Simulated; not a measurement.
# Charge state −1 of V_Al-H in Al2O3 (R-3c), part 2 of 2

Aim: the structure, spin and electronic states of V_Al-H in Al2O3 (R-3c) with charge −1. The model is a cell of 80 host atoms with 1 Al taken out and 1 H put in.

Plane-wave PAW DFT, PBEsol; relaxation and single points of a defect supercell at fixed charge in a uniform background.

So far: Starting point; Relaxation, PBEsol.

### 2. Relaxation, PBEsol (continued)

Level of this step: plane-wave PAW DFT, PBEsol; relaxation of all atoms of a defect supercell at fixed charge in a uniform background.

Step by step:

```
step  energy less that of the first step (eV)  largest force component (eV/Å)
   1                                   0.0000                          3.6406
   2                                  -1.9865                          2.4673
   3                                  -2.6407                          6.4948
   4                                  -3.1750                          0.6293
   5                                  -3.2079                          0.1500
   6                                  -3.2229                          0.0286
   7                                  -3.2230                          0.0425
   8                                  -3.2235                          0.0072
```

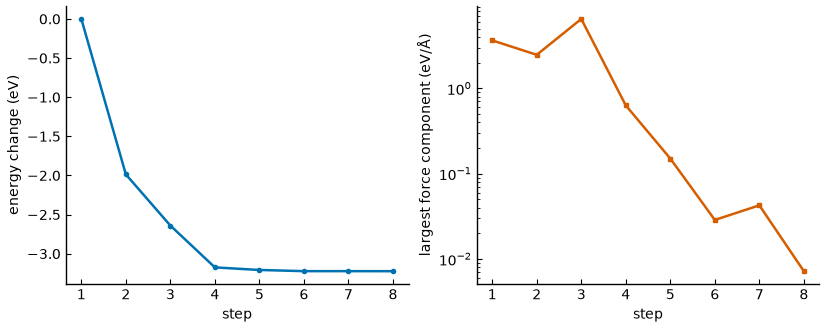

Energy and largest force along the relaxation.

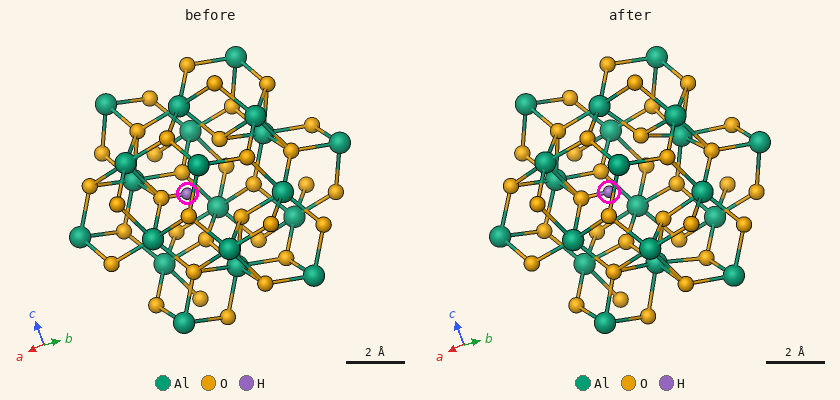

Before and after: the atoms that start within 5 Å of the centre. H80, which moves most, is ringed if it is among them.

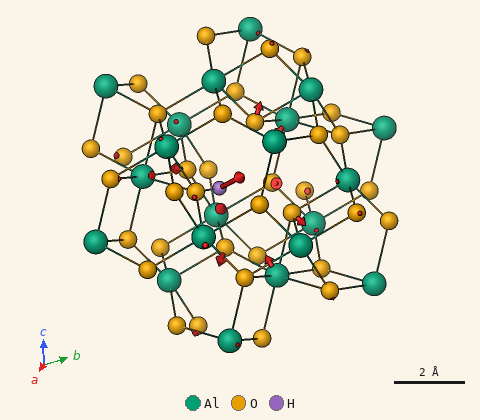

Displacements in the relaxation from the typed sites near the centre, exaggerated, the mean shift taken out; the longest in the cell stands for 0.37 Å.

The atoms that moved most (Å, from the sites as typed, ahead of the random displacement, the mean shift of all atoms taken out):

```
atom      dx      dy      dz  length
 H80  -0.079   0.052   0.363   0.375
 Al1   0.003  -0.001   0.161   0.161
 O24  -0.085  -0.003  -0.127   0.153
 O17   0.049  -0.073  -0.108   0.139
 O46   0.042   0.067  -0.110   0.135
Al32   0.105   0.068   0.006   0.125
 O19  -0.070  -0.090   0.038   0.120
Al62   0.006  -0.117   0.000   0.117
```

The largest force component ends at 0.0072 eV/Å, within the tolerance of 0.02 eV/Å. The energy fell by 3.22 eV, counted from the randomly displaced start.

Neighbours of the ideal centre at the end:

```
atom  distance (Å)
 H80         1.025
 O48         1.885
 O25         1.974
 O19         1.979
 O46         2.107
 O17         2.108
 O24         2.122
 Al1         2.494
```

Neighbours of the added atoms: H80: O48 0.99, O25 2.16, O19 2.24 Å.

### 3. Single point

The relaxed structure is kept and the sampling changed to a 2×2×2 shifted mesh. This run also reports how far each state near the gap is spread, and the spin density at the nuclei.

The sampling is now a 2×2×2 shifted mesh.

qm1_M1.point/input.yaml

```yaml
crystal:
  checkpoint: "../qm1_M1.relax.run"
  host: checkpoint
total_charge: -1
basis:
  ecutwfc: 420
  xc_grid: 2
hamiltonian:
  xc: pbesol
kpoints:
  mp_grid: { grid: [2, 2, 2], shift: [0.5, 0.5, 0.5] }
magnetization:
  spin_polarized: true
  initial_magnetization: 1
  spin_locking: { lock_magnetization: hard }
scf:
  occupations: { method: fermi_dirac, width: 0.01 }
  max_iter: 80
output:
  forces: true
  eigenvalues: true
  charged_corrections:
    epsilon: [3.3, 3.3, 3.26]
    static_epsilon: [9.72, 9.72, 11.81]
    defect_position: [0.426048, 0.426048, 0.426048]
  eigenstates: { localisation: true }
  populations: true
  efg: {}
checkpoint:
  read: "../qm1_M1.relax.run"
  write: "../qm1_M1.point.run"
  compress: false
  write_wavefunctions: false
  write_every: 100000
```

Launch:

```console
> dft run input.yaml --threads 8 --pin off --max-ram 22609MiB --backend cpu --events-out ev --progress --plain --runs-dir out
```

Numbers of over 12 decimals in the logs are rounded to 6 here.

Log:

```text
[...]
crystal.checkpoint: the structure is that of <dir>, a `relax` run, at its step 8: its result, under pbesol at a charge of -1 e; 80 atoms read, 0 with a starting moment; crystal.structure_sha256 for this input is
[...]
Crystal: 80 atoms, lattice volume = 684.980 Å³
Basis set: ecut = 420 eV, 13367 PW (Γ), exchange–correlation on 144×144×144 points (8 copies of the dense FFT grid, shifted against one another)
Bands: 272, of which v1, the nominal top of the filled ones, is band 192 counted from 1 (191 counted from 0)
Symmetry: 1 space group operations
[...]
k-points: 4 of 8 (time reversal used)
[...]
Stability of the state it starts from, as read at its close in the collinear treatment: not read negative (Ritz values of 1 − χ₀K, real part plus size of imaginary part, from 0.99 to 1.1, by its mixing steps under no symmetry); [...]
Starting moments: Σ|m| = 1 μB on 80 of 80 sites; this step starts from the density that it was given
[...]
iter 1 solved again at ethr=1.45e-5 eV; its pass at ethr=3.10e-3 eV (dr2=5.56e-2 eV) is discarded
[...]
SCF iter  14: F=-43304.931535 eV  HF=-43304.931535 eV  |F-HF|=1.02e-10  |Δ(HF+E_count)|=   1.49e-9  Δρ=2.04e-7 (↑1.43e-7 ↓2.04e-7)  dr2=5.23e-10  dr2_m=4.21e-11  M=1.000 μB ∫|m|=1.076 μB  ethr=7.08e-12  ⟨swp⟩=2.2  Hψ=3473  notcnv=0
SCF 1 converged in 14 iterations: F = -43304.931535 eV  dr2 = 5.23e-10
[...]
SCF converged after 14 iterations
[...]
Magnetization: 1.0000 μB (192.0000 up, 191.0000 down)
Absolute magnetization: 1.0769 μB (∫|ρ↑−ρ↓|, with the PAW one-centre terms)
[...]
Per-site moments (μB) at R_I (Å): [(-0.00079983, 0.769504), (-7.209677968770116e-5, 0.765149), (1.1031551150422647e-5, 0.764353), [... 77 left out ...]
Free energy (F): -43304.931535 eV
[...]
Internal energy: -43304.927034 eV  (E = F + TS)
E sigma→0 (E₀):  -43304.929284 eV
Entropy (-TS):   -0.004502 eV (-0.056 meV/atom)
Fermi energy:    7.712002 (↑ 10.592168, ↓ 7.712002) eV
[...]
--- Forces (eV/Å), atoms counted from 1 ---
  atom   1  Al    -0.00313533     0.00391852    -0.03638962
  atom   2  Al    -0.00224360    -0.00272716     0.01617194
  [... 14 atoms left out ...]
  atom  17  O      0.02852347     0.00660989     0.00752625
  [... 1 atom left out ...]
  atom  19  O      0.01057681     0.01481203    -0.03208173
  [... 4 atoms left out ...]
  atom  24  O      0.01324896    -0.00965276     0.01612962
  atom  25  O      0.02581163    -0.02456571    -0.02089016
  [... 6 atoms left out ...]
  atom  32  Al     0.01524248    -0.01428720     0.05147820
  [... 13 atoms left out ...]
  atom  46  O      0.00435095    -0.00951941     0.01647114
  [... 1 atom left out ...]
  atom  48  O      0.03916976    -0.01224547    -0.01997741
  [... 13 atoms left out ...]
  atom  62  Al    -0.03949571    -0.01479765     0.09332423
  [... 17 atoms left out ...]
  atom  80  H     -0.05724098     0.01005679     0.01149293
  max |Σ_I F_I| component: 7.38e-6 eV/Å
--- PAW observables at the nuclei: V_zz in 10²¹ V/m², potentials from the cell's mean, atoms counted from 1 ---
  atom   1  Al V_zz =    +0.371458   η = 0.4827   by run symmetry: allowed
            electrostatic potential = -1231.618917 V   contact ρ = 10036.753826 e/Å³   contact ρ_s (e/Å³): all electrons -0.047581, valence -0.048071
  [... 30 lines on atoms farther from the defect left out ...]
  atom  17  O  V_zz =    -2.924728   η = 0.8659   by run symmetry: allowed
[...]
atom  19  O  V_zz =    -3.042359   η = 0.4663   by run symmetry: allowed
[...]
atom  24  O  V_zz =    +2.327219   η = 0.8842   by run symmetry: allowed
[...]
atom  25  O  V_zz =    -3.014449   η = 0.2942   by run symmetry: allowed
[...]
atom  32  Al V_zz =    -0.893692   η = 0.8153   by run symmetry: allowed
[...]
atom  46  O  V_zz =    -2.681258   η = 0.8640   by run symmetry: allowed
[...]
atom  48  O  V_zz =    +9.530564   η = 0.5084   by run symmetry: allowed
[...]
atom  62  Al V_zz =    +0.945317   η = 0.8703   by run symmetry: allowed
[...]
atom  80  H  V_zz =    +3.302725   η = 0.0393   by run symmetry: allowed
[...]
F Makov-Payne    = n/a  (the rows are of the electrons' constant alone; dft place-levels tells what screens the charge)
[...]
--- Band table (eV; the first three rows and the last of 8) ---
[...]
[... further k-points left out ...]
--- Löwdin populations: 80 sites ---
  site symbol       q [e]    m [muB]
     0     Al      1.7480    -0.0053
     1     Al      1.7436    -0.0004
  [... 14 atoms left out ...]
    16      O      6.7735     0.1155
  [... 1 atom left out ...]
    18      O      6.7383     0.2029
  [... 4 atoms left out ...]
    23      O      6.7653     0.1284
    24      O      6.7470     0.1833
  [... 6 atoms left out ...]
    31     Al      1.7356    -0.0061
  [... 13 atoms left out ...]
    45      O      6.7789     0.1106
  [... 1 atom left out ...]
    47      O      6.6616    -0.0001
  [... 13 atoms left out ...]
    61     Al      1.7391    -0.0052
  [... 17 atoms left out ...]
    79      H      0.5888    -0.0017
  spilling = 0.008159 (of n_electrons = 383.000000)
```

Wall time 1.7 min (8 threads of Arm Neoverse V2, shared host); peak memory 6.5 GiB.

Under PBEsol at a 2×2×2 shifted mesh the largest force component on this structure is 0.09 eV/Å.

States next to the filling edge at the first k-point, on the run's own zero (eigenstates.tsv). The participation number counts the atoms that a state is spread over, of 80; bands count from 0.

```
spin  band  energy (eV)  occupation  participation  largest share on  share
down   185        7.152        1.00           41.2                O9   0.05
down   186        7.189        1.00           34.0                O8   0.07
down   187        7.315        1.00           15.1               O25   0.19
down   188        7.571        1.00            8.8               O17   0.24
down   189        7.613        1.00            8.8               O46   0.23
down   190        7.676        0.97            4.5               O24   0.45
down   191        7.789        0.00            8.8               O19   0.21
down   192       13.681        0.00           79.0               O57   0.02
down   193       15.150        0.00           78.2               H80   0.02
down   194       16.147        0.00           50.0               H80   0.07
down   195       16.265        0.00           46.1               H80   0.09
  up   186        7.125        1.00           32.5                O8   0.07
  up   187        7.202        1.00           36.9               O25   0.06
  up   188        7.378        1.00           16.2               O25   0.16
  up   189        7.388        1.00           14.4               O17   0.14
  up   190        7.446        1.00            9.5               O46   0.23
  up   191        7.510        1.00           10.6               O24   0.23
  up   192       13.670        0.00           79.0               O57   0.02
  up   193       15.137        0.00           78.2               H80   0.02
  up   194       16.137        0.00           46.5               H80   0.08
  up   195       16.254        0.00           46.5               H80   0.09
  up   196       16.401        0.00           70.7              Al53   0.03
```

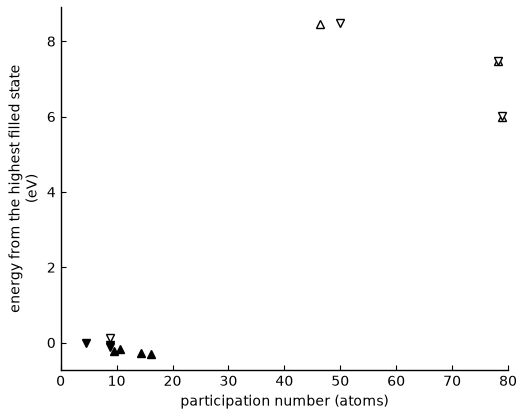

States next to the filling edge at the first k-point: energy against spread. Filled marks are occupied, open marks empty; triangles up and down are the spins.

Löwdin populations of the atoms near the centre, and their excess over far atoms of the same element, which can also hold differences between inequivalent host sites (the log counts sites from 0):

```
atom  distance from the centre (Å)  electrons  excess
 H80                          1.03      0.589       -
 O48                          1.89      6.662  -0.119
 O25                          1.97      6.747  -0.034
 O19                          1.98      6.738  -0.043
 O46                          2.11      6.779  -0.002
 O17                          2.11      6.774  -0.008
 O24                          2.12      6.765  -0.016
 Al1                          2.49      1.748   0.005
```

The largest moments in the atoms' spheres: O19 0.16, O25 0.15, O24 0.10, O17 0.09, O46 0.09, O78 0.04 μB.

Isotropic hyperfine couplings from the contact spin densities (Fermi contact term with core polarisation, no dipolar part), the largest:

```
atom  isotope  distance from the centre (Å)  contact spin density (e/Å³)  A (MHz)
 O25      17O                          1.97                        0.145    -13.0
 O19      17O                          1.98                        0.142    -12.7
Al32     27Al                          2.67                      -0.0599    -10.3
Al62     27Al                          2.69                      -0.0521     -9.0
 Al1     27Al                          2.49                      -0.0476     -8.2
Al33     27Al                          3.50                      -0.0396     -6.8
Al10     27Al                          3.22                      -0.0383     -6.6
 O17      17O                          2.11                       0.0732     -6.6
Al63     27Al                          3.51                      -0.0366     -6.3
Al20     27Al                          3.20                      -0.0342     -5.9
```

From the caveats of place-levels on the PBEsol run of this state at a 2×2×2 shifted mesh, each cut to its opening words:

- charge −1 (1 μB): it parts from the run at its places by a charge that spreads by about 2.7 Å along one vector (1.4 Å or more is wide), by its potential at epsilon [3.3, 3.3, [...]
- charge −1 (1 μB): its displacements don't fall off away from the defect: farther atoms stand 0.013 Å off the host's places

### 4. Summary of results

```yaml
charge: −1
total_moment: 1.00 μB, locked in the input
energy_gained_in_the_first_finished_relaxation_of_this_state_as_set_up: 3.22 eV, from the start as set up
largest_displacement_from_the_places_given_at_the_start: 0.37 Å
atoms_nearest_to_the_centre: H 1.03, O 1.89, O 1.97, O 1.98, O 2.11, O 2.11, O 2.12 Å
correction_by_place_levels_image_charge_and_alignment_pbesol: 0.49 eV
states_at_the_filling_edge: filled in part
largest_moment_in_an_atom_s_sphere: 0.16 μB on O19; 1 other comes within a tenth of that
```

At charge −1 the cell relaxes by 3.22 eV from its start (a figure that depends in part on that start) in its first finished relaxation; after the last one (PBEsol) atoms stand up to 0.37 Å from the places given at the start. place-levels (PBEsol) holds charge −1 at 1 μB, and puts (0/−1) at 0.56 eV and (−1/−2) at 1.16 eV above the valence top, with a gap of 6.03 eV. The energy fell by 3.224 eV from the randomly displaced start; against the sites as typed, H80 ends farthest off, by 0.37 Å, once the mean shift is taken out. Against a neutral run at the same places, place-levels reads the difference in charge as wide (2.68 Å where it is widest against the cell, wide from 1.36 Å); the carrier so read can be that of either run. Under PBEsol at a 2×2×2 shifted mesh, some levels at the filling edge are filled in part, under a smearing of 0.01 eV. Limits: PBEsol makes the gap too small and tends to spread out bound carriers.

[Logs are printed without paths, hosts, clocks, repeated set-up lines and the standing remarks that a program may print on its own settings, such as how far it seeks lower states.]

[Hosts, paths, dates, database ids (printed as entryN), source tags and the programs' standing remarks are cut or masked in the printed files.]

[A defect's name tells the site on which it was built; relaxed atoms can leave that site.]

[For some hosts the program warned that the k-mesh of the response run may be too coarse for force constants and the static dielectric constant; such warnings are not shown here.]
